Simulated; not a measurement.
# Zn₃P₂: crystal structure

Zn₃P₂ in the tetragonal space group P4₂/nmc; a = 7.979 Å and c = 11.237 Å. Cell and atoms were relaxed with PBEsol.

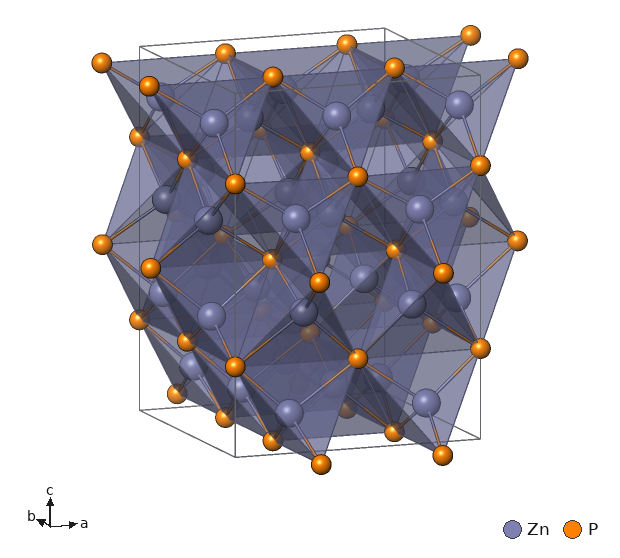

The Zn atoms sit inside the shaded polyhedra. Thin lines mark the conventional cell. Atoms beyond the cell are drawn where they complete the neighbours of those inside.

Around each Zn lie four P, at the corners of a distorted tetrahedron, 2.31–2.70 Å away. The ZnP₄ tetrahedra share edges and corners with one another. Each P is bound to six Zn. The bonds link all atoms into one three-dimensional net.

With 8 formula units in a cell of 715.4 Å³ the density is 4.79 g/cm³.

Run time: 8.6 min on 4 threads of Arm Neoverse V2, shared host (cell relaxation, PBEsol, Zn3P2, 40 atoms, k-mesh 4×4×3, cutoff 420 eV).
